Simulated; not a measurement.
# CHB (triplet): one geometry, many settings at distance B1–C2 = 2.483 Å

Aim: run CHB (triplet) at one geometry under a spread of methods and options, and see what each costs and gives.

Computed with an electronic-structure code, Gaussian basis. Level: the settings change from run to run.

12 further runs of the same task are left out: 1 for a known fault of the program, 8 that didn't finish, 3 set aside as unsound or not needed.

### 1 The system

The geometry derives from a PBE0/def2-TZVP stationary point (not a proven minimum). One bond is set to the value named and the two fragments are kept rigid.

3 atoms, charge 0, spin multiplicity 3.

Atoms are counted from 1 here; the program's logs count them from 0.

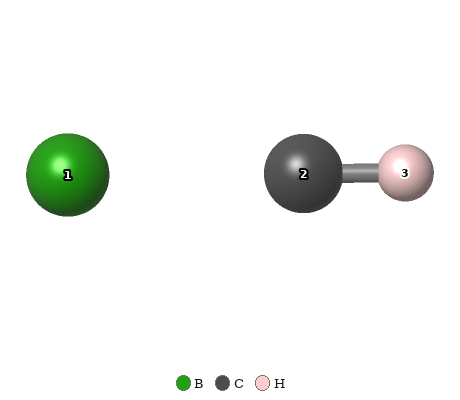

The structure; boron green, carbon dark grey, hydrogen pink; atoms are numbered from 1 in the order of the file.

As a file:

```csv
atom,x (Å),y (Å),z (Å)
B1,0.00000,0.00000,2.01227
C2,0.00000,0.00000,-0.47073
H3,0.00000,0.00000,-1.54154
```

### 2 NEVPT2(6,7)/cc-pVDZ

in.yaml reads:

```yaml
crystal:
  periodic: [false, false, false]
  atoms:
    - {symbol: B, position_ang: [0.000000, 0.000000, 2.012267]}
    - {symbol: C, position_ang: [0.000000, 0.000000, -0.470733]}
    - {symbol: H, position_ang: [0.000000, 0.000000, -1.541535]}
basis:
  gaussian: {orbitals: cc-pVDZ}
magnetization: {spin_polarized: false, initial_magnetization: 2}
hamiltonian: {pseudopotentials: {relativity: scalar}}
correlation: {method: sc_nevpt2, electrons: outside_noble_gas, active_space: {window: {electrons: 6, orbitals: 7}}}
output: {forces: true}
```

Command:

```console
$ dft run in.yaml --threads 1 --pin off --events-out ev --progress --plain --max-ram 2393MiB
```

Log:

```text
Functional definition: HF
  name "HF"
  cite "Fock, Z. Phys. 61, 126 (1930) doi:10.1007/BF01340294"
  parent pbe
  exchange = exact_x
  correlation = 0
310 factors; integrals over basis functions are off by at most 7.3e-4 eV
mean field evaluation 1: about -1707.9601 eV, gradient 1.5e1 eV
mean field evaluation 2: about -1707.9603 eV, gradient 1.5e1 eV
mean field evaluation 4: about -1708.9098 eV, gradient 8.7e0 eV
mean field evaluation 8: about -1709.4840 eV, gradient 7.8e-1 eV
mean field evaluation 16: about -1709.0616 eV, gradient 2.9e0 eV
mean field evaluation 32: about -1706.2416 eV, gradient 1.6e1 eV
mean field evaluation 64: about -1709.1857 eV, gradient 2.5e0 eV
mean field evaluation 96: about -1707.9601 eV, gradient 1.5e1 eV
mean field -1709.48959496 eV, -62.8225838812 hartree, gradient 8.4e-7 eV, S^2 2.000000; 12 other end points of the search recorded, 0 dependent functions left out
reference -1709.48959496 eV, -62.8225838812 hartree; 7, 5 occupied and 26, 28 virtual orbitals, 310 factors
state -1711.95665160 eV, -62.9132465405 hartree
state -1711.95665160 eV, -62.9132465405 hartree; corrected -1714.63548653 eV, -63.0116919082 hartree
the calculation of the forces begins
Total energy: -1714.63548653 eV, -63.0116919082 hartree
Relativity: scalar
Atom 0 at     0.000000     0.000000     2.012267 Å, force     0.000000     0.000000    -3.060911 eV/Å
Atom 1 at     0.000000     0.000000    -0.470733 Å, force     0.000000    -0.000000     4.328731 eV/Å
Atom 2 at     0.000000     0.000000    -1.541535 Å, force    -0.000000    -0.000000    -1.267820 eV/Å
Dipole moment:    -0.000000    -0.000000     0.230665 e Å
```

Wall time 1.2 s (1 thread of Arm Neoverse V2, shared host).

From the report: 296 determinants; active occupations 1.90, 1.79, 0.98, 0.98, 0.19, 0.08, 0.08.

### 3 CCSD(T) on ROHF/cc-pVDZ

Changes to in.yaml since step 2:

```diff
@@ -9,4 +9,3 @@
 magnetization: {spin_polarized: false, initial_magnetization: 2}
-hamiltonian: {pseudopotentials: {relativity: scalar}}
-correlation: {method: sc_nevpt2, electrons: outside_noble_gas, active_space: {window: {electrons: 6, orbitals: 7}}}
+correlation: {method: ccsd_t, electrons: valence}
 output: {forces: true}
```

The command is unchanged.

Log:

```text
Functional definition: HF
  name "HF"
  cite "Fock, Z. Phys. 61, 126 (1930) doi:10.1007/BF01340294"
  parent pbe
  exchange = exact_x
  correlation = 0
310 factors; integrals over basis functions are off by at most 7.3e-4 eV
mean field evaluation 1: about -1707.3980 eV, gradient 1.5e1 eV
mean field evaluation 2: about -1707.3982 eV, gradient 1.5e1 eV
mean field evaluation 4: about -1708.3477 eV, gradient 8.7e0 eV
mean field evaluation 8: about -1708.9229 eV, gradient 7.7e-1 eV
mean field evaluation 16: about -1707.4839 eV, gradient 7.5e0 eV
mean field evaluation 32: about -1705.0027 eV, gradient 2.3e1 eV
mean field evaluation 64: about -1708.9243 eV, gradient 3.5e-1 eV
mean field evaluation 96: about -1707.5555 eV, gradient 1.6e-2 eV
mean field evaluation 128: about -1707.5550 eV, gradient 1.8e-2 eV
mean field evaluation 160: about -1704.1572 eV, gradient 1.3e1 eV
mean field evaluation 192: about -1705.4722 eV, gradient 2.0e-1 eV
mean field evaluation 224: about -1708.8459 eV, gradient 1.4e-2 eV
mean field evaluation 256: about -1707.5550 eV, gradient 2.7e-3 eV
mean field evaluation 288: about -1699.0052 eV, gradient 3.0e1 eV
mean field evaluation 320: about -1708.5437 eV, gradient 1.4e0 eV
mean field evaluation 352: about -1707.5540 eV, gradient 2.4e-1 eV
mean field evaluation 384: about -1701.9597 eV, gradient 2.8e0 eV
mean field evaluation 416: about -1705.4723 eV, gradient 6.6e-3 eV
mean field evaluation 448: about -1705.5272 eV, gradient 2.1e-1 eV
mean field evaluation 480: about -1708.5779 eV, gradient 3.5e0 eV
mean field evaluation 512: about -1705.0604 eV, gradient 1.6e0 eV
mean field evaluation 544: about -1704.4623 eV, gradient 9.3e-3 eV
mean field -1708.92838471 eV, -62.8019597849 hartree, gradient 5.5e-7 eV, S^2 2.000000; 15 other end points of the search recorded, 0 dependent functions left out
mean field evaluation 576: about -1707.2437 eV, gradient 1.3e1 eV
mean field evaluation 608: about -1709.8460 eV, gradient 3.2e-1 eV
mean field evaluation 640: about -1709.8123 eV, gradient 4.4e-1 eV
mean field evaluation 672: about -1709.0802 eV, gradient 4.8e-1 eV
mean field evaluation 704: about -1709.0510 eV, gradient 8.2e-2 eV
mean field evaluation 736: about -1708.3983 eV, gradient 7.0e-1 eV
determinant -1708.92838471 eV, -62.8019597849 hartree, with singles and doubles -1714.43188224 eV, -63.0042095886 hartree
determinant -1708.84589061 eV, -62.7989281827 hartree, with singles and doubles -1714.14327810 eV, -62.9936035822 hartree
determinant -1708.66224675 eV, -62.7921793953 hartree, with singles and doubles -1714.27035443 eV, -62.9982735510 hartree
determinant -1708.56313634 eV, -62.7885371547 hartree, with singles and doubles -1713.26971434 eV, -62.9615007060 hartree
determinant -1707.55504753 eV, -62.7514905743 hartree, with singles and doubles -1712.41509598 eV, -62.9300940607 hartree
determinant -1705.52798006 eV, -62.6769972188 hartree, with singles and doubles -1710.66188596 eV, -62.8656647806 hartree
determinant -1705.47227634 eV, -62.6749501449 hartree, with singles and doubles -1712.02517279 eV, -62.9157646477 hartree
determinant -1708.92838471 eV, -62.8019597849 hartree, with singles and doubles -1714.43315137 eV, -63.0042562284 hartree
determinant -1708.84589061 eV, -62.7989281827 hartree, with singles and doubles -1714.25149666 eV, -62.9975805407 hartree
determinant -1708.66224675 eV, -62.7921793953 hartree, with singles and doubles -1714.32396225 eV, -63.0002436022 hartree
determinant -1708.54899377 eV, -62.7880174251 hartree, with singles and doubles -1714.44152281 eV, -63.0045638731 hartree
determinant -1708.54899377 eV, -62.7880174251 hartree, with singles and doubles -1714.44625962 eV, -63.0047379477 hartree
unrestricted determinant -1709.84962400 eV, -62.8358147044 hartree, S^2 2.5764
2 core orbitals not correlated: weight in the atoms' cores, before any rotation towards them, 1.000 or more for the frozen orbitals, at most 0.000 for the correlated occupied ones
reference -1708.92838471 eV, -62.8019597849 hartree; 5, 3 occupied and 26, 28 virtual orbitals, 310 factors
second order -4.09541109 eV of doubles, -0.14974438 eV of singles
cycle   1  -5.50476864 eV  change   -2.0e-6 eV  update   4.6e-6
cycle   2  -5.50476932 eV  change   -6.8e-7 eV  update   3.6e-6
cycle   3  -5.50476881 eV  change    5.1e-7 eV  update   2.8e-6
cycle   4  -5.50476753 eV  change    1.3e-6 eV  update   1.1e-6
cycle   5  -5.50476670 eV  change    8.3e-7 eV  update   7.1e-7
cycle   6  -5.50476736 eV  change   -6.6e-7 eV  update   3.2e-7
perturbative correction -0.27534631 eV, -0.0101187903 hartree
the calculation of the forces begins
Total energy: -1714.70849839 eV, -63.0143750445 hartree
Atom 0 at     0.000000     0.000000     2.012267 Å, force     0.000000     0.000000    -3.083047 eV/Å
Atom 1 at     0.000000     0.000000    -0.470733 Å, force    -0.000000     0.000000     4.583837 eV/Å
Atom 2 at     0.000000     0.000000    -1.541535 Å, force    -0.000000     0.000000    -1.500789 eV/Å
Dipole moment:     0.000000     0.000000     0.254238 e Å
```

It took 2.9 s on 1 thread of Arm Neoverse V2, shared host.

From the report: correlation -5.7801 eV; T1 0.065; largest double amplitude 0.13.

### 4 NEVPT4(SD)(2,5)/cc-pVDZ

Changes to in.yaml since step 3:

```diff
@@ -9,3 +9,2 @@
 magnetization: {spin_polarized: false, initial_magnetization: 2}
-correlation: {method: ccsd_t, electrons: valence}
-output: {forces: true}
+correlation: {method: fic_nevpt4_sd, electrons: valence, active_space: {window: {electrons: 2, orbitals: 5}}}
```

Same command.

Log:

```text
Functional definition: HF
  name "HF"
  cite "Fock, Z. Phys. 61, 126 (1930) doi:10.1007/BF01340294"
  parent pbe
  exchange = exact_x
  correlation = 0
310 factors; integrals over basis functions are off by at most 7.3e-4 eV
mean field evaluation 1: about -1707.3980 eV, gradient 1.5e1 eV
mean field evaluation 2: about -1707.3982 eV, gradient 1.5e1 eV
mean field evaluation 4: about -1708.3477 eV, gradient 8.7e0 eV
mean field evaluation 8: about -1708.9229 eV, gradient 7.7e-1 eV
mean field evaluation 16: about -1708.4959 eV, gradient 2.9e0 eV
mean field evaluation 32: about -1705.6756 eV, gradient 1.6e1 eV
mean field evaluation 64: about -1708.5631 eV, gradient 1.7e-4 eV
mean field evaluation 96: about -1708.8138 eV, gradient 2.7e0 eV
mean field -1708.92838471 eV, -62.8019597849 hartree, gradient 5.5e-7 eV, S^2 2.000000; 12 other end points of the search recorded, 0 dependent functions left out
reference -1708.92838471 eV, -62.8019597849 hartree; 7, 5 occupied and 26, 28 virtual orbitals, 310 factors
state -1709.12044177 eV, -62.8090177514 hartree
state -1709.12044177 eV, -62.8090177514 hartree; corrected -1714.02647354 eV, -62.9893110937 hartree
state -1709.08857686 eV, -62.8078467377 hartree
state -1709.08857686 eV, -62.8078467377 hartree; corrected -1714.23774352 eV, -62.9970751224 hartree
state -1709.08857686 eV, -62.8078467377 hartree; corrected -1714.23774352 eV, -62.9970751224 hartree
WARN: 1 active orbitals are nearly empty or full. The corrections depend on them more than the energy does, and are more stable in an active space without them
WARN: the results are in doubt because another end's mean lies 0.032 eV lower, and its corrected mean 0.211 eV higher
Total energy: -1714.23774352 eV, -62.9970751224 hartree
In doubt: another end's mean lies 0.032 eV lower, and its corrected mean 0.211 eV higher
```

Wall time 1.3 s (1 thread of Arm Neoverse V2, shared host).

From the report: 8 determinants; active occupations 0.99, 0.99, 0.01, 0.01, 0.00. Mind the lines of doubt at the end of the log.

### 5 CISD/def2-SVP

in.yaml reads:

```yaml
crystal:
  periodic: [false, false, false]
  atoms:
    - {symbol: B, position_ang: [0.000000, 0.000000, 2.012267]}
    - {symbol: C, position_ang: [0.000000, 0.000000, -0.470733]}
    - {symbol: H, position_ang: [0.000000, 0.000000, -1.541535]}
basis:
  gaussian: {orbitals: def2-SVP}
magnetization: {spin_polarized: false, initial_magnetization: 2}
correlation: {active_space: {ras: {orbitals: [3, 2, 26], electrons: 8, max_holes: 2, max_particles: 2}, fixed_orbitals: true}}
scf: {lower_state_search: off}
output: {forces: true}
```

The command is unchanged.

Log:

```text
Functional definition: HF
  name "HF"
  cite "Fock, Z. Phys. 61, 126 (1930) doi:10.1007/BF01340294"
  parent pbe
  exchange = exact_x
  correlation = 0
these checks for a lower state are left out or cut short: starts, cluster_reference, orbital_swaps, neighbouring_geometries, increment
343 factors; integrals over basis functions are off by at most 5.2e-4 eV
mean field evaluation 1: about -1705.5979 eV, gradient 1.5e1 eV
mean field evaluation 2: about -1705.5985 eV, gradient 1.5e1 eV
mean field evaluation 4: about -1706.5680 eV, gradient 8.7e0 eV
mean field evaluation 8: about -1707.1647 eV, gradient 7.2e-1 eV
mean field -1707.16926299 eV, -62.7373132539 hartree, gradient 1.8e-6 eV, S^2 2.000000; 0 other end points of the search recorded, 0 dependent functions left out
reference -1707.16926299 eV, -62.7373132539 hartree; 7, 5 occupied and 26, 28 virtual orbitals, 343 factors
state -1712.12265763 eV, -62.9193471496 hartree
the calculation of the forces begins
mean field evaluation 16: about -1707.1690 eV, gradient 2.0e-2 eV
Total energy: -1712.12265763 eV, -62.9193471496 hartree
Atom 0 at     0.000000     0.000000     2.012267 Å, force    -0.000000     0.000000    -3.509580 eV/Å
Atom 1 at     0.000000     0.000000    -0.470733 Å, force    -0.000000     0.000000     4.602278 eV/Å
Atom 2 at     0.000000     0.000000    -1.541535 Å, force     0.000000    -0.000000    -1.092698 eV/Å
Dipole moment:     0.000000     0.000000     0.371697 e Å
Checks for a lower state left out: starts, cluster_reference, orbital_swaps, neighbouring_geometries, increment
```

It took 1.1 s on 1 thread of Arm Neoverse V2, shared host.

From the report: 14,768 determinants.

### 6 HF/def2-SVPD

in.yaml reads:

```yaml
crystal:
  periodic: [false, false, false]
  atoms:
    - {symbol: B, position_ang: [0.000000, 0.000000, 2.012267]}
    - {symbol: C, position_ang: [0.000000, 0.000000, -0.470733]}
    - {symbol: H, position_ang: [0.000000, 0.000000, -1.541535]}
basis:
  gaussian: {orbitals: def2-SVPD}
magnetization: {spin_polarized: true, initial_magnetization: 2}
hamiltonian: {xc: hf}
output: {forces: true, orbitals: {seedname: orbitals}}
```

The command is unchanged.

Log:

```text
Functional definition: HF
  name "HF"
  cite "Fock, Z. Phys. 61, 126 (1930) doi:10.1007/BF01340294"
  parent pbe
  exchange = exact_x
  correlation = 0
482 factors; integrals over basis functions are off by at most 1.3e-3 eV
mean field evaluation 1: about -1705.5279 eV, gradient 1.3e1 eV
mean field evaluation 2: about -1705.5294 eV, gradient 1.3e1 eV
mean field evaluation 4: about -1707.5054 eV, gradient 2.4e0 eV
mean field evaluation 8: about -1708.1826 eV, gradient 2.8e-1 eV
mean field evaluation 16: about -1708.1846 eV, gradient 3.1e-6 eV
mean field evaluation 32: about -1707.4721 eV, gradient 2.5e0 eV
mean field evaluation 64: about -1708.1844 eV, gradient 1.1e-2 eV
mean field evaluation 96: about -1707.8509 eV, gradient 1.1e0 eV
mean field evaluation 128: about -1707.4946 eV, gradient 7.2e-2 eV
mean field evaluation 160: about -1707.3325 eV, gradient 4.6e-4 eV
mean field evaluation 192: about -1705.7802 eV, gradient 2.8e-5 eV
mean field -1708.18460005 eV, -62.7746262029 hartree, gradient 3.1e-6 eV, S^2 2.581761; 9 other end points of the search recorded, 0 dependent functions left out
the calculation of the forces begins
reference -1708.18460005 eV, -62.7746262029 hartree; 7, 5 occupied and 41, 43 virtual orbitals, 482 factors
Total energy: -1708.18460005 eV, -62.7746262029 hartree
Atom 0 at     0.000000     0.000000     2.012267 Å, force     0.000000    -0.000000    -1.798770 eV/Å
Atom 1 at     0.000000     0.000000    -0.470733 Å, force    -0.000000     0.000000     2.284543 eV/Å
Atom 2 at     0.000000     0.000000    -1.541535 Å, force     0.000000    -0.000000    -0.485774 eV/Å
Dipole moment:    -0.000000     0.000000     0.186514 e Å
```

It took 0.84 s on 1 thread of Arm Neoverse V2, shared host.

From the report: ⟨S²⟩ of the determinant 2.582 (pure triplet: 2.00). The determinant is far from a pure spin state, so its energy mixes those of several spin states (harmless only where they are near-degenerate, as at dissociation).

### 7 MP2 on ROHF/cc-pVDZ

in.yaml reads:

```yaml
crystal:
  periodic: [false, false, false]
  atoms:
    - {symbol: B, position_ang: [0.000000, 0.000000, 2.012267]}
    - {symbol: C, position_ang: [0.000000, 0.000000, -0.470733]}
    - {symbol: H, position_ang: [0.000000, 0.000000, -1.541535]}
basis:
  gaussian: {orbitals: cc-pVDZ}
magnetization: {spin_polarized: false, initial_magnetization: 2}
correlation: {method: mp2, electrons: outside_noble_gas}
accuracy: high
```

Launched as before.

Log:

```text
Functional definition: HF
  name "HF"
  cite "Fock, Z. Phys. 61, 126 (1930) doi:10.1007/BF01340294"
  parent pbe
  exchange = exact_x
  correlation = 0
628 factors; integrals over basis functions are off by at most 2.8e-9 eV
mean field evaluation 1: about -1707.3980 eV, gradient 1.5e1 eV
mean field evaluation 2: about -1707.3982 eV, gradient 1.5e1 eV
mean field evaluation 4: about -1708.3478 eV, gradient 8.7e0 eV
mean field evaluation 8: about -1708.9229 eV, gradient 7.7e-1 eV
mean field evaluation 16: about -1708.4959 eV, gradient 2.9e0 eV
mean field evaluation 32: about -1708.8459 eV, gradient 8.3e-9 eV
mean field evaluation 64: about -1708.4959 eV, gradient 2.9e0 eV
mean field evaluation 96: about -1708.5632 eV, gradient 2.6e-6 eV
mean field -1708.92839811 eV, -62.8019602774 hartree, gradient 2.9e-8 eV, S^2 2.000000; 12 other end points of the search recorded, 0 dependent functions left out
unrestricted determinant -1709.84963345 eV, -62.8358150515 hartree, S^2 2.5764
2 core orbitals not correlated: weight in the atoms' cores, before any rotation towards them, 1.000 or more for the frozen orbitals, at most 0.000 for the correlated occupied ones
reference -1708.92839811 eV, -62.8019602774 hartree; 5, 3 occupied and 26, 28 virtual orbitals, 628 factors
second order -4.09542143 eV of doubles, -0.14974244 eV of singles
Total energy: -1713.17356198 eV, -62.9579671721 hartree
```

Run time: 0.42 s. Hardware: 1 thread of Arm Neoverse V2, shared host.

[end of part 1 of 2]
